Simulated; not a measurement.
# GaP: band edges against volume

How do the gap and the masses of GaP follow its volume? The cell was relaxed beforehand at this level; its volume lies 0.1 % over that of the starting entry.

Calculated with an electronic-structure code; DFT r2SCAN, spin-orbit coupling, plane waves, PAW; PAW set soft_1.

## (1) The starting structure

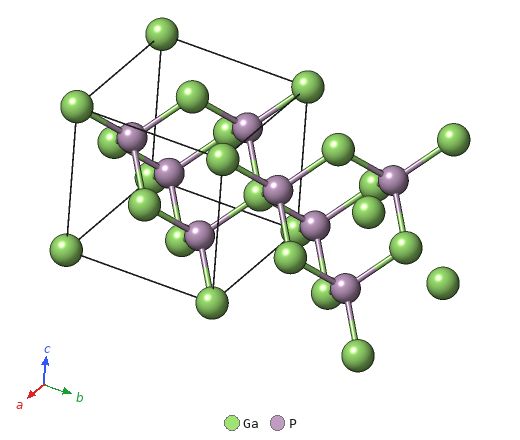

The cell as given, from a free direction (gallium green, phosphorus pink). 1×2×1 cells are drawn. This picture shows the conventional cell, with its axes. Bonds to atoms that aren't drawn are left out. Some periodic images of atoms are drawn too.

## (2) Tighter thresholds

The runs that follow take small differences, which need a base closer to rest than an ordinary relaxation gives.

Contents of input.yaml:

```yaml
crystal:
  lattice:
    - [0.0, 2.72525, 2.72525]
    - [2.72525, 0.0, 2.72525]
    - [2.72525, 2.72525, 0.0]
  atoms:
    - { symbol: Ga, position: [0.0, 0.0, 0.0] }
    - { symbol: P, position: [0.75, 0.75, 0.75] }
kpoints:
  mp_grid: { grid: [8, 8, 8] }
hamiltonian:
  xc: r2scan
  pseudopotentials: { kind: paw_fr, paw: { folder: soft_1 } }
scf:
  occupations: { method: fixed }
output:
  forces: true
  stress: true
  eigenvalues: true
magnetization:
  noncollinear: true
  spin_orbit: true
relax:
  adjacent_minimum: "off"
  f_tol: 0.001
  max_steps: 60
  cell: { stress_tol: 0.01 }
```

Command:

```bash
$ dft run input.yaml --threads 4 --pin off --max-ram 9216MiB --backend cpu --events-out ev --progress --plain --runs-dir out
```

Numbers of over 12 decimals in the logs are rounded to 6 here.

The log of the run:

```text
Engine: dft, x86_64-unknown-linux-gnu
Pseudopotentials: kind: paw_fr
Pseudopotential: Ga, paw, valence charge 13, recommended cutoff 500 eV (meta_gga), soft_1/Ga.paw
Pseudopotential: P, paw, valence charge 5, recommended cutoff 500 eV (meta_gga), soft_1/P.paw
Functional definition: r2SCAN
  parameter k0 = 0.174
  parameter k1 = 0.065
  parameter a1 = 4.9479
[...]
F+E_penalty+E_count = -4547.77506793 eV   max|allowed force component| = 4.163e-17 eV/Å   (the final SCF, on the basis selected at the relaxed cell)
  cell:  # Å, volume = 40.5030 Å³
    - [0, 2.725749, 2.725749]
    - [2.725749, 0, 2.725749]
    - [2.725749, 2.725749, 0]
  atoms:
    - { symbol: Ga, position: [0, 0, 0] }
    - { symbol: P, position: [0.750000, 0.750000, 0.750000] }
[key lines of the parts left out:]
SCF converged after 5 iterations
Magnetization: |M| = 0.0000 μB,  M = (+0.0000, +0.0000, +0.0000) μB
Free energy (F): -4547.775068 eV
Fermi energy:    6.903408 eV
P = ⅓ Tr σ = 0.0001 GPa (0.001 kbar)
```

Elapsed: 40 s, on 4 threads of Intel Xeon at 2.50GHz (Skylake/Cascade Lake), shared host; peak memory 0.66 GiB.

Little changed from the start: no atom moved by 0.005 Å and no cell edge by 0.1 %.

This step gave:

```
free energy                         : -4547.7751 eV
pressure                            : 5.39e-5 GPa
energy per atom                     : -2273.8875 eV
volume per atom                     : 20.25 Å³/atom
VBM k                               : 0, 0, 0
CBM k                               : 0, 0.375, 0.375
gap on the ground-state mesh        : 1.870 eV
direct gap on the ground-state mesh : 2.336 eV
```

## (3) Cell, V/V0 = 1

A single point: the atoms stay put, and the electrons are solved self-consistently.

The unstrained member of the series.

input.yaml, the sections that differ from step 2:

```yaml
crystal:
  lattice:
    - [0.0, 2.7257486371, 2.7257486371]
    - [2.7257486371, 0.0, 2.7257486371]
    - [2.7257486371, 2.7257486371, 0.0]
  atoms:
    - { symbol: Ga, position: [0.0, 0.0, 0.0] }
    - { symbol: P, position: [0.75, 0.75, 0.75] }
scf:
  occupations: { method: gaussian, width: 0.02 }
# kpoints, hamiltonian, output, magnetization: as in step 2
# relax: removed
```

The log of the run:

```text
[...]
Crystal: 2 atoms, lattice volume = 40.503 Å³
Basis set: ecut = 500 eV, 965 PW (Γ), exchange–correlation on 120×120×120 points (64 copies of the dense FFT grid, shifted against one another)
Bands: 26, of which v1, the nominal top of the filled ones, is band 18 counted from 1 (17 counted from 0)
[...]
k-point 0: bands = [... 14 lower, 6.9034, 6.9034, 6.9034, 6.9034, 9.2394, 9.2394, 10.9404, 10.9404, ... 4 higher]
  k-point 1: bands = [... 14 lower, 6.6090, 6.6090, 6.6643, 6.6681, 9.7679, 9.7679, 11.3561, 11.3561, ... 4 higher]
  k-point 2: bands = [... 14 lower, 6.1534, 6.1534, 6.2138, 6.2184, 9.4215, 9.4215, 11.8997, 11.8997, ... 4 higher]
  k-point 28: bands = [... 14 lower, 3.1578, 3.1751, 3.3135, 3.3621, 11.9078, 11.9112, 12.1583, 12.1849, ... 4 higher]
[key lines of the parts left out:]
SCF converged after 7 iterations
Magnetization: |M| = 0.0000 μB,  M = (+0.0000, +0.0000, +0.0000) μB
Free energy (F): -4547.775068 eV
Fermi energy:    7.838434 eV
P = ⅓ Tr σ = -0.0001 GPa (-0.001 kbar)
```

Elapsed: 9.7 s, on 4 threads; peak memory 0.64 GiB.

The pressure is 0.00 GPa.

The run ends at a pressure of 0.00 GPa.

## (4) Band edges, V/V0 = 1

The curvature is taken from levels at small steps around each extremum, in 13 directions and at two step lengths.

input.yaml, the sections that differ from step 3:

```yaml
scf:
  occupations: { method: gaussian, width: 0.01 }
  n_extra_bands: 16
output:
  eigenvalues: true
  eigenstates:
    kpoints:
      - [0.0, 0.426507558, 0.426507558]
      - [0.0, 0.429978088, 0.429978088]
      - [0.003470531, 0.426507558, 0.429978088]
      - [0.003470531, 0.429978088, 0.426507558]
      - [0.002454036, 0.428961593, 0.431415629]
      - [-0.002454036, 0.428961593, 0.426507558]
      - [0.002454036, 0.431415629, 0.428961593]
      - [-0.002454036, 0.426507558, 0.428961593]
      [... 204 more points cut here ...]
checkpoint:
  read: start.run
  write: ck
  compress: false
  write_wavefunctions: false
  write_every: 100000
# crystal, kpoints, hamiltonian, magnetization: as in step 3
```

The log of the run:

```text
[...]
Crystal: 2 atoms, lattice volume = 40.503 Å³
Basis set: ecut = 500 eV, 965 PW (Γ), exchange–correlation on 120×120×120 points (64 copies of the dense FFT grid, shifted against one another)
Bands: 34, of which v1, the nominal top of the filled ones, is band 18 counted from 1 (17 counted from 0)
Symmetry: 24 space group operations + 24 with time reversal
[...]
k-point 0: bands = [... 14 lower, 6.9034, 6.9034, 6.9034, 6.9034, 9.2395, 9.2395, 10.9404, 10.9404, ... 12 higher]
  k-point 1: bands = [... 14 lower, 6.6090, 6.6090, 6.6644, 6.6681, 9.7680, 9.7680, 11.3561, 11.3561, ... 12 higher]
  k-point 2: bands = [... 14 lower, 6.1534, 6.1534, 6.2139, 6.2184, 9.4215, 9.4215, 11.8998, 11.8998, ... 12 higher]
  k-point 28: bands = [... 14 lower, 3.1578, 3.1751, 3.3135, 3.3622, 11.9078, 11.9112, 12.1583, 12.1849, ... 12 higher]
[key lines of the parts left out:]
SCF converged after 3 iterations
Magnetization: |M| = 0.0000 μB,  M = (+0.0000, +0.0000, +0.0000) μB
Free energy (F): -4547.775068 eV
Fermi energy:    7.838549 eV
```

It took 42 s on 4 threads; peak memory 0.73 GiB.

Principal masses from central differences at 0.008 and 0.03 1/Å; none where several bands meet, where no mass tensor could be fitted or where the gap at the point is too small for a parabola. Band extrema:

```csv
band,point,k1,k2,k3,valleys in the zone,degeneracy,E - E_VBM (eV),direct gap there (eV),m1 (m_e),m2 (m_e),m3 (m_e),DOS mass of one valley (m_e),conductivity mass (m_e),non-parabolicity (1/eV)
conduction,Γ-X 0.85,0,0.4265,0.4265,6,2,1.819,4.541,0.226,0.226,1.03,0.375,0.305,-
conduction,L,0,0,-0.5,4,2,2.017,3.181,0.139,0.139,1.7,0.321,0.201,-
conduction,Γ,0,0,0,1,2,2.336,2.336,0.132,0.132,0.132,0.132,0.132,-
valence,Γ,0,0,0,1,4,0,2.336,-,-,-,-,-,-
```

The gap is 1.819 eV.

## (5) Cell, V/V0 = 0.98

The volume is imposed; shape and ions relax where symmetry leaves them free.

The cell differs from the one that the last finished run ended in (a 3.855 → 3.829 Å, b 3.855 → 3.829 Å, c 3.855 → 3.829 Å).

input.yaml, the sections that differ from step 4:

```yaml
crystal:
  lattice:
    - [0.0, 2.7074544708, 2.7074544708]
    - [2.7074544708, 0.0, 2.7074544708]
    - [2.7074544708, 2.7074544708, 0.0]
  atoms:
    - { symbol: Ga, position: [0.0, 0.0, 0.0] }
    - { symbol: P, position: [0.75, 0.75, 0.75] }
scf:
  occupations: { method: gaussian, width: 0.02 }
output:
  forces: true
  stress: true
  eigenvalues: true
# kpoints, hamiltonian, magnetization: as in step 4
# checkpoint: removed
```

The log of the run:

```text
[...]
Crystal: 2 atoms, lattice volume = 39.693 Å³
Basis set: ecut = 500 eV, 965 PW (Γ), exchange–correlation on 120×120×120 points (64 copies of the dense FFT grid, shifted against one another)
Bands: 26, of which v1, the nominal top of the filled ones, is band 18 counted from 1 (17 counted from 0)
[...]
k-point 1: bands = [... 14 lower, 6.8597, 6.8597, 6.9156, 6.9195, 10.1413, 10.1413, 11.6186, 11.6186, ... 4 higher]
  k-point 2: bands = [... 14 lower, 6.3916, 6.3916, 6.4527, 6.4575, 9.7543, 9.7543, 12.1677, 12.1677, ... 4 higher]
  k-point 28: bands = [... 14 lower, 3.3172, 3.3344, 3.4706, 3.5201, 12.1721, 12.1760, 12.5078, 12.5341, ... 4 higher]
[key lines of the parts left out:]
SCF converged after 7 iterations
Magnetization: |M| = 0.0000 μB,  M = (+0.0000, +0.0000, +0.0000) μB
Free energy (F): -4547.770460 eV
Fermi energy:    8.081610 eV
P = ⅓ Tr σ = 1.8554 GPa (18.554 kbar)
```

It took 12 s on 4 threads; peak memory 0.62 GiB.

The pressure is 1.86 GPa.

The run ends at a pressure of 1.86 GPa.

## (6) Band edges, V/V0 = 0.98

input.yaml, the sections that differ from step 5:

```yaml
scf:
  occupations: { method: gaussian, width: 0.01 }
  n_extra_bands: 16
output:
  eigenvalues: true
  eigenstates:
    kpoints:
      - [0.0, 0.428013604, 0.428013604]
      - [0.0, 0.431460842, 0.431460842]
      - [0.003447238, 0.428013604, 0.431460842]
      - [0.003447238, 0.431460842, 0.428013604]
      - [0.002437565, 0.430451169, 0.432888735]
      - [-0.002437565, 0.430451169, 0.428013604]
      - [0.002437565, 0.432888735, 0.430451169]
      - [-0.002437565, 0.428013604, 0.430451169]
      [... 204 more points cut here ...]
checkpoint:
  read: start.run
  write: ck
  compress: false
  write_wavefunctions: false
  write_every: 100000
# crystal, kpoints, hamiltonian, magnetization: as in step 5
```

The log of the run:

```text
[...]
Crystal: 2 atoms, lattice volume = 39.693 Å³
Basis set: ecut = 500 eV, 965 PW (Γ), exchange–correlation on 120×120×120 points (64 copies of the dense FFT grid, shifted against one another)
Bands: 34, of which v1, the nominal top of the filled ones, is band 18 counted from 1 (17 counted from 0)
Symmetry: 24 space group operations + 24 with time reversal
[...]
k-point 0: bands = [... 14 lower, 7.1625, 7.1625, 7.1625, 7.1625, 9.6779, 9.6779, 11.1917, 11.1917, ... 12 higher]
  k-point 1: bands = [... 14 lower, 6.8598, 6.8598, 6.9157, 6.9195, 10.1413, 10.1413, 11.6186, 11.6186, ... 12 higher]
  k-point 2: bands = [... 14 lower, 6.3917, 6.3917, 6.4528, 6.4575, 9.7543, 9.7543, 12.1677, 12.1677, ... 12 higher]
  k-point 28: bands = [... 14 lower, 3.3173, 3.3345, 3.4707, 3.5201, 12.1722, 12.1761, 12.5078, 12.5342, ... 12 higher]
[key lines of the parts left out:]
SCF converged after 3 iterations
Magnetization: |M| = 0.0000 μB,  M = (+0.0000, +0.0000, +0.0000) μB
Free energy (F): -4547.770460 eV
Fermi energy:    8.081722 eV
```

Elapsed: 39 s, on 4 threads; peak memory 0.72 GiB.

Principal masses from central differences at 0.008 and 0.03 1/Å; none where several bands meet, where no mass tensor could be fitted or where the gap at the point is too small for a parabola. Band extrema:

```csv
band,point,k1,k2,k3,valleys in the zone,degeneracy,E - E_VBM (eV),direct gap there (eV),m1 (m_e),m2 (m_e),m3 (m_e),DOS mass of one valley (m_e),conductivity mass (m_e),non-parabolicity (1/eV)
conduction,Γ-X 0.86,0,0.428,0.428,6,2,1.784,4.582,0.224,0.224,1.06,0.377,0.304,-
conduction,L,0,0.5,0,4,2,2.083,3.278,0.141,0.141,1.78,0.328,0.203,-
conduction,Γ,0,0,0,1,2,2.515,2.515,0.14,0.14,0.14,0.14,0.14,-
valence,Γ,0,0,0,1,4,0,2.515,-,-,-,-,-,-
```

The gap is 1.784 eV, -35 meV against the first member of the series.

## (7) Cell, V/V0 = 1.02

The cell differs from the one that the last finished run ended in (a 3.829 → 3.880 Å, b 3.829 → 3.880 Å, c 3.829 → 3.880 Å).

input.yaml, the sections that differ from step 6:

```yaml
crystal:
  lattice:
    - [0.0, 2.7438004786, 2.7438004786]
    - [2.7438004786, 0.0, 2.7438004786]
    - [2.7438004786, 2.7438004786, 0.0]
  atoms:
    - { symbol: Ga, position: [0.0, 0.0, 0.0] }
    - { symbol: P, position: [0.75, 0.75, 0.75] }
scf:
  occupations: { method: gaussian, width: 0.02 }
output:
  forces: true
  stress: true
  eigenvalues: true
# kpoints, hamiltonian, magnetization: as in step 6
# checkpoint: removed
```

The log of the run:

```text
[...]
Crystal: 2 atoms, lattice volume = 41.313 Å³
Basis set: ecut = 500 eV, 1067 PW (Γ), exchange–correlation on 120×120×120 points (64 copies of the dense FFT grid, shifted against one another)
Bands: 26, of which v1, the nominal top of the filled ones, is band 18 counted from 1 (17 counted from 0)
[...]
k-point 0: bands = [... 14 lower, 6.6548, 6.6548, 6.6548, 6.6548, 8.8166, 8.8166, 10.6978, 10.6978, ... 4 higher]
  k-point 1: bands = [... 14 lower, 6.3684, 6.3684, 6.4233, 6.4268, 9.4041, 9.4041, 11.1027, 11.1027, ... 4 higher]
  k-point 2: bands = [... 14 lower, 5.9247, 5.9247, 5.9845, 5.9889, 9.0994, 9.0994, 11.6412, 11.6412, ... 4 higher]
  k-point 28: bands = [... 14 lower, 3.0046, 3.0221, 3.1624, 3.2102, 11.6531, 11.6562, 11.8202, 11.8468, ... 4 higher]
[key lines of the parts left out:]
SCF converged after 7 iterations
Magnetization: |M| = 0.0000 μB,  M = (+0.0000, +0.0000, +0.0000) μB
Free energy (F): -4547.770783 eV
Fermi energy:    7.604463 eV
P = ⅓ Tr σ = -1.6656 GPa (-16.656 kbar)
```

Elapsed: 9.9 s, on 4 threads; peak memory 0.64 GiB; 29 s of CPU time.

The pressure is -1.67 GPa.

The run ends at a pressure of -1.67 GPa.

## (8) Band edges, V/V0 = 1.02

input.yaml, the sections that differ from step 7:

```yaml
scf:
  occupations: { method: gaussian, width: 0.01 }
  n_extra_bands: 16
output:
  eigenvalues: true
  eigenstates:
    kpoints:
      - [0.0, 0.424797257, 0.424797257]
      - [0.0, 0.428290772, 0.428290772]
      - [0.003493515, 0.424797257, 0.428290772]
      - [0.003493515, 0.428290772, 0.424797257]
      - [0.002470288, 0.427267546, 0.429737834]
      - [-0.002470288, 0.427267546, 0.424797257]
      - [0.002470288, 0.429737834, 0.427267546]
      - [-0.002470288, 0.424797257, 0.427267546]
      [... 204 more points cut here ...]
checkpoint:
  read: start.run
  write: ck
  compress: false
  write_wavefunctions: false
  write_every: 100000
# crystal, kpoints, hamiltonian, magnetization: as in step 7
```

The log of the run:

```text
[...]
Crystal: 2 atoms, lattice volume = 41.313 Å³
Basis set: ecut = 500 eV, 1067 PW (Γ), exchange–correlation on 120×120×120 points (64 copies of the dense FFT grid, shifted against one another)
Bands: 34, of which v1, the nominal top of the filled ones, is band 18 counted from 1 (17 counted from 0)
Symmetry: 24 space group operations + 24 with time reversal
[...]
k-point 0: bands = [... 14 lower, 6.6549, 6.6549, 6.6549, 6.6549, 8.8166, 8.8166, 10.6978, 10.6978, ... 12 higher]
  k-point 1: bands = [... 14 lower, 6.3684, 6.3684, 6.4233, 6.4269, 9.4042, 9.4042, 11.1027, 11.1027, ... 12 higher]
  k-point 2: bands = [... 14 lower, 5.9248, 5.9248, 5.9846, 5.9889, 9.0994, 9.0994, 11.6412, 11.6412, ... 12 higher]
  k-point 28: bands = [... 14 lower, 3.0047, 3.0221, 3.1624, 3.2102, 11.6531, 11.6562, 11.8203, 11.8468, ... 12 higher]
[key lines of the parts left out:]
SCF converged after 3 iterations
Magnetization: |M| = 0.0000 μB,  M = (+0.0000, +0.0000, +0.0000) μB
Free energy (F): -4547.770783 eV
Fermi energy:    7.604574 eV
```

Run time: 39 s. Hardware: 4 threads; peak memory 0.74 GiB; 2.4 min of CPU time.

Principal masses from central differences at 0.008 and 0.03 1/Å; none where several bands meet, where no mass tensor could be fitted or where the gap at the point is too small for a parabola. Band extrema:

```csv
band,point,k1,k2,k3,valleys in the zone,degeneracy,E - E_VBM (eV),direct gap there (eV),m1 (m_e),m2 (m_e),m3 (m_e),DOS mass of one valley (m_e),conductivity mass (m_e),non-parabolicity (1/eV)
conduction,Γ-X 0.85,0,0.4248,0.4248,6,2,1.851,4.5,0.227,0.227,1,0.373,0.306,-
conduction,L,0,0.5,0,4,2,1.952,3.087,0.139,0.139,1.75,0.323,0.2,-
conduction,Γ,0,0,0,1,2,2.162,2.162,0.124,0.124,0.124,0.124,0.124,-
valence,Γ,0,0,0,1,4,0,2.162,-,-,-,-,-,-
```

The gap is 1.851 eV, +32 meV against the first member of the series.

## (9) Cell, V/V0 = 0.96

The cell differs from the one that the last finished run ended in (a 3.880 → 3.803 Å, b 3.880 → 3.803 Å, c 3.880 → 3.803 Å).

input.yaml, the sections that differ from step 8:

```yaml
crystal:
  lattice:
    - [0.0, 2.6889096801, 2.6889096801]
    - [2.6889096801, 0.0, 2.6889096801]
    - [2.6889096801, 2.6889096801, 0.0]
  atoms:
    - { symbol: Ga, position: [0.0, 0.0, 0.0] }
    - { symbol: P, position: [0.75, 0.75, 0.75] }
scf:
  occupations: { method: gaussian, width: 0.02 }
output:
  forces: true
  stress: true
  eigenvalues: true
# kpoints, hamiltonian, magnetization: as in step 8
# checkpoint: removed
```

The log of the run:

```text
[...]
Crystal: 2 atoms, lattice volume = 38.883 Å³
Basis set: ecut = 500 eV, 965 PW (Γ), exchange–correlation on 120×120×120 points (64 copies of the dense FFT grid, shifted against one another)
Bands: 26, of which v1, the nominal top of the filled ones, is band 18 counted from 1 (17 counted from 0)
[...]
k-point 1: bands = [... 14 lower, 7.1214, 7.1214, 7.1778, 7.1818, 10.5238, 10.5238, 11.8909, 11.8909, ... 4 higher]
  k-point 2: bands = [... 14 lower, 6.6401, 6.6401, 6.7020, 6.7069, 10.0986, 10.0986, 12.4456, 12.4456, ... 4 higher]
  k-point 28: bands = [... 14 lower, 3.4835, 3.5006, 3.6341, 3.6844, 12.4470, 12.4514, 12.8692, 12.8953, ... 4 higher]
[key lines of the parts left out:]
SCF converged after 7 iterations
Magnetization: |M| = 0.0000 μB,  M = (+0.0000, +0.0000, +0.0000) μB
Free energy (F): -4547.755951 eV
Fermi energy:    8.331011 eV
P = ⅓ Tr σ = 3.9218 GPa (39.218 kbar)
```

Elapsed: 9.8 s, on 4 threads; peak memory 0.62 GiB.

The pressure is 3.92 GPa.

The run ends at a pressure of 3.92 GPa.

(Part 1 of 3 ends here.)

[Launcher and loader lines and one remark on files are left out of these logs.]

[Logs are printed without paths, hosts, clocks, repeated set-up lines and the standing remarks that a program may print on its own settings, such as how far it seeks lower states.]

[Hosts, paths, dates, database ids (printed as entryN), source tags and the programs' standing remarks are cut or masked in the printed files.]
